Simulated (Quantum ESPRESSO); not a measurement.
# Beryllium (P6_3/mmc): functionals and potentials for phonons, part 2 of 4

Aim: how far do the phonons of Beryllium (P6_3/mmc) hang on the functional and the potentials?

Quantum ESPRESSO 7.5; DFT LDA, scalar-relativistic, plane waves, PseudoDojo norm-conserving pseudopotentials.

So far. Step 2 (A first look): No gap opens on this mesh, so smearing is kept; the start stands at -8.2 GPa. Step 4 (Ground state): The cell stands at 0.015 GPa, close enough for phonons.

## (5) Zone-centre response

At q = 0 one unit cell holds all displacements; symmetry groups them into irreducible representations that are solved one by one. With smeared occupations no response to a homogeneous field can be asked.

Input file ph.in:

```
phonons
&inputph
   prefix = 'x'
   outdir = './tmp'
   fildyn = 'g.dyn'
   tr2_ph = 1.0d-18
   alpha_mix(1) = 0.4
   nmix_ph = 8
/
0.000000000000 0.000000000000 0.000000000000
```

Started as:

```console
$ OMP_NUM_THREADS=1 mpirun -n 4 ph.x -nk 4 -in ph.in > ph.out
```

Log:

```text
[banners, grids, parts of the stress and lines that vanish by symmetry left out]
[banner, memory and clock lines left out]
Program PHONON v.7.5

     ./tmp/x.save/

     IMPORTANT: XC functional enforced from input :
     Exchange-correlation= PW
                           (   1   4   0   0   0   0   0)
     Any further DFT definition will be discarded
     Please, verify this is what you really want

     G-vector sticks info

     Reading collected, re-writing distributed wavefunctions in ./tmp/

     Number and degeneracy of irreps per q-point
       N         xq(1)         xq(2)         xq(3)   N irreps
       1   0.000000000   0.000000000   0.000000000       4
        1   2   1   2

     Calculation of q =    0.0000000   0.0000000   0.0000000

     phonons

     bravais-lattice index     =            0
     lattice parameter (alat)  =       4.2057  a.u.
     unit-cell volume          =     102.0058 (a.u.)^3
     number of atoms/cell      =            2
     number of atomic types    =            1
     kinetic-energy cut-off    =      88.0000  Ry
     charge density cut-off    =     352.0000  Ry
     convergence threshold     =      1.0E-18
     beta                      =       0.4000
     number of iterations used =            8
     Exchange-correlation= PW
                           (   1   4   0   0   0   0   0)

     celldm(1)=    4.20566  celldm(2)=    0.00000  celldm(3)=    0.00000
     celldm(4)=    0.00000  celldm(5)=    0.00000  celldm(6)=    0.00000

     crystal axes: (cart. coord. in units of alat)
               a(1) = (  1.0000  0.0000  0.0000 )
               a(2) = ( -0.5000  0.8660  0.0000 )
               a(3) = (  0.0000  0.0000  1.5834 )

     reciprocal axes: (cart. coord. in units 2 pi/alat)
               b(1) = (  1.0000  0.5774 -0.0000 )
               b(2) = (  0.0000  1.1547  0.0000 )
               b(3) = (  0.0000 -0.0000  0.6315 )

     Atoms inside the unit cell:

     Cartesian axes

     site n.  atom      mass           positions (alat units)
        1  Be      9.0122   tau(    1) = (   -0.00000    0.57735    0.39585  )
        2  Be      9.0122   tau(    2) = (    0.50000    0.28868    1.18756  )

     Computing dynamical matrix for
                    q = (   0.0000000   0.0000000   0.0000000 )

     25 Sym.Ops. (with q -> -q+G )

     G cutoff =  157.7067  (  11439 G-vectors)     FFT grid: ( 25, 25, 40)

     number of k points=   264  Marzari-Vanderbilt smearing, width (Ry)=  0.0200

     PseudoPot. # 1 for Be read from file:
     ./pseudo/Be.upf
     Pseudo is Norm-conserving, Zval =  4.0
     Using radial grid of 1358 points,  4 beta functions with:
                l(1) =   0
                l(2) =   0
                l(3) =   1
                l(4) =   1

     Mode symmetry, D_6h(6/mmm) point group:

     Atomic displacements:
     There are    4 irreducible representations

     Representation     1      1 modes -  To be done

     Representation     2      2 modes -  To be done

     Representation     3      1 modes -  To be done

     Representation     4      2 modes -  To be done

     Alpha used in Ewald sum =   2.8000

     Representation #   1 mode #   1

     Self-consistent Calculation
      iter #   1   av.it.:   6.9
      thresh= 1.000E-02 alpha_mix =  0.400 |ddv_scf|^2 =  9.180E-05
      iter #   2   av.it.:   7.8
      thresh= 9.581E-04 alpha_mix =  0.400 |ddv_scf|^2 =  2.231E-06
      iter #   3   av.it.:   8.2
      thresh= 1.494E-04 alpha_mix =  0.400 |ddv_scf|^2 =  1.394E-07
      iter #   4   av.it.:   8.7
      thresh= 3.733E-05 alpha_mix =  0.400 |ddv_scf|^2 =  5.113E-11
      iter #   5   av.it.:   7.2
      thresh= 7.151E-07 alpha_mix =  0.400 |ddv_scf|^2 =  1.723E-11
      iter #   6   av.it.:   8.4
      thresh= 4.151E-07 alpha_mix =  0.400 |ddv_scf|^2 =  9.049E-16
      iter #   7   av.it.:   7.6
      thresh= 3.008E-09 alpha_mix =  0.400 |ddv_scf|^2 =  2.775E-16
      iter #   8   av.it.:   7.6
      thresh= 1.666E-09 alpha_mix =  0.400 |ddv_scf|^2 =  2.437E-20

     End of self-consistent calculation

     Convergence has been achieved

     Representation #   2 modes #   2   3

     Self-consistent Calculation
      iter #   1   av.it.:   6.2
      thresh= 1.000E-02 alpha_mix =  0.400 |ddv_scf|^2 =  1.193E-06
      iter #   2   av.it.:   8.7
      thresh= 1.092E-04 alpha_mix =  0.400 |ddv_scf|^2 =  3.361E-07
      iter #   3   av.it.:   9.4
      thresh= 5.797E-05 alpha_mix =  0.400 |ddv_scf|^2 =  4.322E-10
      iter #   4   av.it.:   9.2
      thresh= 2.079E-06 alpha_mix =  0.400 |ddv_scf|^2 =  1.125E-11
      iter #   5   av.it.:   9.0
      thresh= 3.355E-07 alpha_mix =  0.400 |ddv_scf|^2 =  2.006E-13
      iter #   6   av.it.:   9.3
      thresh= 4.479E-08 alpha_mix =  0.400 |ddv_scf|^2 =  8.941E-17
[...]
End of self-consistent calculation

     Convergence has been achieved

     Representation #   3 mode #   4

     Self-consistent Calculation
[...]
End of self-consistent calculation

     Convergence has been achieved

     Representation #   4 modes #   5   6

     Self-consistent Calculation
[...]
iter #   2   av.it.:   8.7
      thresh= 1.017E-04 alpha_mix =  0.400 |ddv_scf|^2 =  3.052E-07
      iter #   3   av.it.:   9.4
      thresh= 5.524E-05 alpha_mix =  0.400 |ddv_scf|^2 =  1.560E-10
      iter #   4   av.it.:   8.8
      thresh= 1.249E-06 alpha_mix =  0.400 |ddv_scf|^2 =  1.185E-11
      iter #   5   av.it.:   8.9
      thresh= 3.443E-07 alpha_mix =  0.400 |ddv_scf|^2 =  1.342E-13
      iter #   6   av.it.:   9.2
      thresh= 3.663E-08 alpha_mix =  0.400 |ddv_scf|^2 =  8.898E-17
      iter #   7   av.it.:   9.0
      thresh= 9.433E-10 alpha_mix =  0.400 |ddv_scf|^2 =  9.774E-18
      iter #   8   av.it.:   8.7
      thresh= 3.126E-10 alpha_mix =  0.400 |ddv_scf|^2 =  1.920E-21

     End of self-consistent calculation

     Convergence has been achieved

     Number of q in the star =    1
     List of q in the star:
          1   0.000000000   0.000000000   0.000000000

     Diagonalizing the dynamical matrix

     q = (    0.000000000   0.000000000   0.000000000 )

 **************************************************************************
     freq (    1) =       0.097908 [THz] =       3.265853 [cm-1]
     freq (    2) =       0.097908 [THz] =       3.265853 [cm-1]
     freq (    3) =       0.106859 [THz] =       3.564448 [cm-1]
     freq (    4) =      14.332795 [THz] =     478.090576 [cm-1]
     freq (    5) =      14.332795 [THz] =     478.090577 [cm-1]
     freq (    6) =      21.221456 [THz] =     707.871567 [cm-1]
 **************************************************************************

     Mode symmetry, D_6h(6/mmm) point group:

     freq (   1-   2) =          3.3  [cm-1]   --> E_1u            I
     freq (   3-   3) =          3.6  [cm-1]   --> A_2u            I
     freq (   4-   5) =        478.1  [cm-1]   --> E_2g            R
     freq (   6-   6) =        707.9  [cm-1]   --> B_1g
```

Run time: 81 s. Hardware: 4 MPI ranks of Intel Xeon at 2.70GHz, shared host.

Read from the output:

```
largest acoustic frequency at the zone centre before the sum rule : 3.56 cm⁻¹
highest optical zone-centre mode (no LO-TO term)                  : 707.9 cm⁻¹
lowest optical zone-centre mode                                   : 478.1 cm⁻¹
```

The acoustic modes at Γ come out as far as 3.6 cm⁻¹ from zero, where they should vanish, a small numerical error.

## (6) Modes with the sum rule

A rigid shift of the crystal must cost nothing, but grids and finite bases break this; the acoustic sum rule is imposed before the matrix is diagonalised again.

Input file dynmat.in:

```
&input
   fildyn = 'g.dyn'
   asr = 'crystal'
   fileig = 'dynmat.eig'
/
```

Started as:

```console
$ dynmat.x -in dynmat.in > dynmat.out
```

Log:

```text
[banner, memory and clock lines left out]
Program DYNMAT v.7.5

     Reading Dynamical Matrix from file g.dyn
     ...Force constants read
     ...epsilon and Z* not read (not found on file)
     Acoustic Sum Rule: || Z*(ASR) - Z*(orig)|| =    0.000000E+00
     Acoustic Sum Rule: ||dyn(ASR) - dyn(orig)||=    1.345978E-05
     A direction for q was not specified:TO-LO splitting will be absent

     Polarizability (A^3 units)
     multiply by 1.000000 for Clausius-Mossotti correction
         0.000000    0.000000    0.000000
         0.000000    0.000000    0.000000
         0.000000    0.000000    0.000000

     IR activities are in (D/A)^2/amu units

# mode   [cm-1]    [THz]      IR
    1     -0.00   -0.0000    0.0000
    2     -0.00   -0.0000    0.0000
    3      0.00    0.0000    0.0000
    4    478.09   14.3328    0.0000
    5    478.09   14.3328    0.0000
    6    707.87   21.2215    0.0000
```

Elapsed: 0.74 s, on 1 thread.

Unit eigenvectors of the mass-weighted matrix after the sum rule; no LO-TO term. Modes at Γ:

| mode | frequency (cm⁻¹) | symmetry |
| --- | --- | --- |
| 1 | 0.0 | acoustic |
| 2 | 0.0 | acoustic |
| 3 | 0.0 | acoustic |
| 4 | 478.1 | E2g |
| 5 | 478.1 | E2g |
| 6 | 707.9 | B1g |

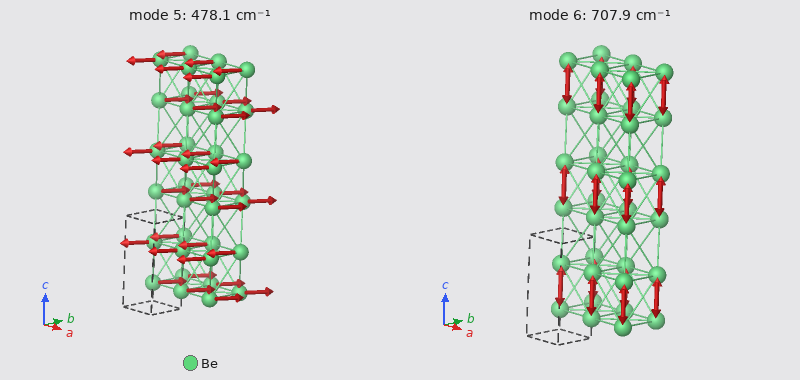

Displacement patterns of modes 5 and 6 at Γ; arrows are exaggerated. 3×2×3 cells are drawn.

The rule moves no optical mode by more than 0.1 cm⁻¹.

## (7) Relaxing the cell and atoms, PBE, PseudoDojo NC

Each level has its own equilibrium cell, and frequencies belong to that cell.

The potential files change with the level, under the same file names as before.

This step: DFT PBE, scalar-relativistic, plane waves, PseudoDojo norm-conserving pseudopotentials (Quantum ESPRESSO 7.5).

Input file relax.in:

```
&control
   calculation = 'vc-relax'
   prefix = 'x'
   outdir = './tmp'
   pseudo_dir = './pseudo'
   tprnfor = .true.
   tstress = .true.
   forc_conv_thr = 2.0d-05
   etot_conv_thr = 1.0d-07
   nstep = 40
/
&system
   ibrav = 0
   nat = 2
   ntyp = 1
   ecutwfc = 106
   occupations = 'smearing'
   smearing = 'mv'
   degauss = 0.02
/
&electrons
   conv_thr = 1.0d-11
   mixing_beta = 0.7
   electron_maxstep = 100
/
&ions
/
&cell
   press_conv_thr = 0.2
/
ATOMIC_SPECIES
 Be      9.0122  Be.upf
CELL_PARAMETERS angstrom
     2.225536819    0.000000000    0.000000000
    -1.112768410    1.927371422    0.000000000
     0.000000000    0.000000000    3.523936857
ATOMIC_POSITIONS crystal
 Be     0.333333333   0.666666667   0.250000000
 Be     0.666666667   0.333333333   0.750000000
K_POINTS automatic
 18 18 10 0 0 0
```

Started as:

```console
$ OMP_NUM_THREADS=1 mpirun -n 4 pw.x -nk 4 -in relax.in > relax.out
```

Log:

```text
[banners, grids, parts of the stress and lines that vanish by symmetry left out]
[banner, memory and clock lines left out]
Program PWSCF v.7.5

[...]
kinetic-energy cutoff     =     106.0000  Ry
     charge density cutoff     =     424.0000  Ry
     scf convergence threshold =      1.0E-11
[...]
energy convergence thresh.=      1.0E-07
     force convergence thresh. =      2.0E-05
     press convergence thresh. =      2.0E-01
     Exchange-correlation= PBE
                           (   1   4   3   4   0   0   0)
[...]
24 Sym. Ops., with inversion, found (12 have fractional translation)
[...]
number of k points=   222  Marzari-Vanderbilt smearing, width (Ry)=  0.0200
[...]
End of self-consistent calculation
[...]
the Fermi energy is     9.4147 ev
!    total energy              =     -55.81779439 Ry
[...]
24 Sym. Ops., with inversion, found (12 have fractional translation)
[...]
number of k points=   222  Marzari-Vanderbilt smearing, width (Ry)=  0.0200
[...]
c_bands:  1 eigenvalues not converged
     c_bands:  1 eigenvalues not converged
     c_bands:  1 eigenvalues not converged
     c_bands:  1 eigenvalues not converged
     c_bands:  1 eigenvalues not converged
     c_bands:  1 eigenvalues not converged
[...]
End of self-consistent calculation
[...]
the Fermi energy is     8.8892 ev
!    total energy              =     -55.81903870 Ry
[...]
convergence has been achieved in   7 iterations
[...]
atom    1 type  1   force =     0.00000000    0.00000000   -0.00000000
     atom    2 type  1   force =    -0.00000000   -0.00000000    0.00000000
     Total force =     0.000000     Total SCF correction =     0.000000
[...]
total   stress  (Ry/bohr**3)                   (kbar)     P=       -0.04
[...]
XML data file, charge density, pseudopotentials, collected wavefunctions
```

The job ended after 74 s (4 MPI ranks; 4.9 min of CPU time).

Relaxation path:

| step | energy less that of the first step (eV) | largest force (eV/Å) | pressure (GPa) | volume (Å³) |
| --- | --- | --- | --- | --- |
| 1 | 0.0000 | 0.0000 | 6.97 | 15.12 |
| 2 | -0.0152 | 0.0000 | 2.08 | 15.66 |
| 3 | -0.0168 | 0.0000 | 0.12 | 15.90 |
| 4 | -0.0169 | 0.0000 | 0.00 | 15.92 |
| 5 | -0.0169 | 0.0000 | -0.01 | 15.92 |
| 6 | -0.0169 | 0.0000 | 0.00 | 15.92 |
| 7 | -0.0169 | 0.0000 | 0.00 | 15.92 |

| conventional cell, symmetrised | before | after | change |
| --- | --- | --- | --- |
| a (Å) | 2.226 | 2.266 | +1.8 % |
| b (Å) | 2.226 | 2.266 | +1.8 % |
| c (Å) | 3.524 | 3.581 | +1.6 % |
| volume (Å³/atom) | 7.56 | 7.96 | +5.3 % |

The relaxed structure:

```xyz
2
Lattice="2.2659 0.0000 0.0000 -1.1329 1.9623 0.0000 0.0000 0.0000 3.5805" Properties=species:S:1:pos:R:3 pbc="T T T"
Be    0.0000    1.3082    0.8951
Be    1.1329    0.6541    2.6854
```

This step gave:

| Property | Result |
| --- | --- |
| volume per atom | 7.960 Å³ |
| pressure | -0.004 GPa |

The volume changes by +5.3 % from the cell with which this run began.

## (8) Ground state, PBE, PseudoDojo NC

Input file scf.in:

```
&control
   calculation = 'scf'
   prefix = 'x'
   outdir = './tmp'
   pseudo_dir = './pseudo'
   tprnfor = .true.
   tstress = .true.
/
&system
   ibrav = 0
   nat = 2
   ntyp = 1
   ecutwfc = 88.0
   occupations = 'smearing'
   smearing = 'mv'
   degauss = 0.02
/
&electrons
   conv_thr = 1.0d-12
   mixing_beta = 0.7
   electron_maxstep = 100
/
ATOMIC_SPECIES
 Be      9.0122  Be.upf
CELL_PARAMETERS angstrom
     2.265894162    0.000000000    0.000000000
    -1.132947081    1.962321906    0.000000000
     0.000000000    0.000000000    3.580527645
ATOMIC_POSITIONS crystal
 Be     0.333333333   0.666666667   0.250000000
 Be     0.666666667   0.333333333   0.750000000
K_POINTS automatic
 20 20 10 0 0 0
```

Started as:

```console
$ OMP_NUM_THREADS=1 mpirun -n 4 pw.x -nk 4 -in scf.in > scf.out
```

Log:

```text
[banners, grids, parts of the stress and lines that vanish by symmetry left out]
[banner, memory and clock lines left out]
Program PWSCF v.7.5

[...]
kinetic-energy cutoff     =      88.0000  Ry
     charge density cutoff     =     352.0000  Ry
     scf convergence threshold =      1.0E-12
[...]
Exchange-correlation= PBE
                           (   1   4   3   4   0   0   0)
[...]
24 Sym. Ops., with inversion, found (12 have fractional translation)
[...]
number of k points=   264  Marzari-Vanderbilt smearing, width (Ry)=  0.0200
[...]
End of self-consistent calculation
[...]
the Fermi energy is     8.6548 ev
!    total energy              =     -55.81910388 Ry
[...]
convergence has been achieved in   6 iterations
[...]
atom    1 type  1   force =     0.00000000    0.00000000    0.00000000
     atom    2 type  1   force =    -0.00000000   -0.00000000    0.00000000
     Total force =     0.000000     Total SCF correction =     0.000000
[...]
total   stress  (Ry/bohr**3)                   (kbar)     P=        0.15
[...]
XML data file, charge density, pseudopotentials, collected wavefunctions
```

It took 11 s on 4 MPI ranks.

Read from the output:

```yaml
pressure: 0.01467 GPa
```

## (9) Zone-centre response, PBE, PseudoDojo NC

It starts from a fresh copy of the ground state of step 8.

ph.in is that of step 5.

Started as:

```console
$ OMP_NUM_THREADS=1 mpirun -n 4 ph.x -nk 4 -in ph.in > ph.out
```

Log:

```text
[banners, grids, parts of the stress and lines that vanish by symmetry left out]
[banner, memory and clock lines left out]
Program PHONON v.7.5

[...]
Exchange-correlation= PBE
                           (   1   4   3   4   0   0   0)
[...]
kinetic-energy cut-off    =      88.0000  Ry
     charge density cut-off    =     352.0000  Ry
     convergence threshold     =      1.0E-18
[...]
Exchange-correlation= PBE
                           (   1   4   3   4   0   0   0)
[...]
q = (   0.0000000   0.0000000   0.0000000 )
     25 Sym.Ops. (with q -> -q+G )
     G cutoff =  163.4782  (  11963 G-vectors)     FFT grid: ( 25, 25, 48)
     number of k points=   264  Marzari-Vanderbilt smearing, width (Ry)=  0.0200
[...]
Mode symmetry, D_6h(6/mmm) point group:
[...]
Representation #   1 mode #   1
[...]
End of self-consistent calculation
     Convergence has been achieved
     Representation #   2 modes #   2   3
[...]
End of self-consistent calculation
     Convergence has been achieved
     Representation #   3 mode #   4
[...]
End of self-consistent calculation
     Convergence has been achieved
     Representation #   4 modes #   5   6
[...]
End of self-consistent calculation
     Convergence has been achieved
[...]
q = (    0.000000000   0.000000000   0.000000000 )
[...]
freq (    1) =      -0.540537 [THz] =     -18.030383 [cm-1]
     freq (    2) =       1.042002 [THz] =      34.757438 [cm-1]
     freq (    3) =       1.042002 [THz] =      34.757438 [cm-1]
     freq (    4) =      13.871196 [THz] =     462.693291 [cm-1]
     freq (    5) =      13.871196 [THz] =     462.693292 [cm-1]
     freq (    6) =      20.571937 [THz] =     686.205967 [cm-1]
[...]
Mode symmetry, D_6h(6/mmm) point group:
     freq (   1-   1) =        -18.0  [cm-1]   --> A_2u            I
     freq (   2-   3) =         34.8  [cm-1]   --> E_1u            I
     freq (   4-   5) =        462.7  [cm-1]   --> E_2g            R
     freq (   6-   6) =        686.2  [cm-1]   --> B_1g
```

Elapsed: 78 s, on 4 MPI ranks.

Numbers from this step:

```
largest acoustic frequency at the zone centre before the sum rule : 34.76 cm⁻¹
highest optical zone-centre mode (no LO-TO term)                  : 686.2 cm⁻¹
lowest optical zone-centre mode                                   : 462.7 cm⁻¹
```

The acoustic modes at Γ come out as far as 34.8 cm⁻¹ from zero, where they should vanish, a sizeable error of basis and grid.

## (10) Modes with the sum rule, PBE, PseudoDojo NC

dynmat.in is that of step 6.

Started as:

```console
$ dynmat.x -in dynmat.in > dynmat.out
```

Log:

```text
[banner, memory and clock lines left out]
Program DYNMAT v.7.5

     Reading Dynamical Matrix from file g.dyn
     ...Force constants read
     ...epsilon and Z* not read (not found on file)
     Acoustic Sum Rule: || Z*(ASR) - Z*(orig)|| =    0.000000E+00
     Acoustic Sum Rule: ||dyn(ASR) - dyn(orig)||=    1.186265E-03
     A direction for q was not specified:TO-LO splitting will be absent

     Polarizability (A^3 units)
     multiply by 1.000000 for Clausius-Mossotti correction
         0.000000    0.000000    0.000000
         0.000000    0.000000    0.000000
         0.000000    0.000000    0.000000

     IR activities are in (D/A)^2/amu units

# mode   [cm-1]    [THz]      IR
    1     -0.00   -0.0000    0.0000
    2      0.00    0.0000    0.0000
    3      0.00    0.0000    0.0000
    4    462.69   13.8712    0.0000
    5    462.69   13.8712    0.0000
    6    686.21   20.5719    0.0000
```

Run time: 0.74 s. Hardware: 1 thread.

Unit eigenvectors of the mass-weighted matrix after the sum rule; no LO-TO term. Modes at Γ:

| mode | frequency (cm⁻¹) | symmetry |
| --- | --- | --- |
| 1 | 0.0 | acoustic |
| 2 | 0.0 | acoustic |
| 3 | 0.0 | acoustic |
| 4 | 462.7 | E2g |
| 5 | 462.7 | E2g |
| 6 | 686.2 | B1g |

With PBE and PseudoDojo NC the highest optical mode lies at 686 cm⁻¹, -3.1 % from the first level, in a cell 5.3 % larger.

(Part 2 of 4 ends here.)

[Host names and launcher messages were left out of these logs when they were recorded.]

[Logs are printed without paths, hosts, clocks, repeated set-up lines and the standing remarks that a program may print on its own settings, such as how far it seeks lower states.]

[Hosts, paths, dates, database ids (printed as entryN), source tags and the programs' standing remarks are cut or masked in the printed files.]
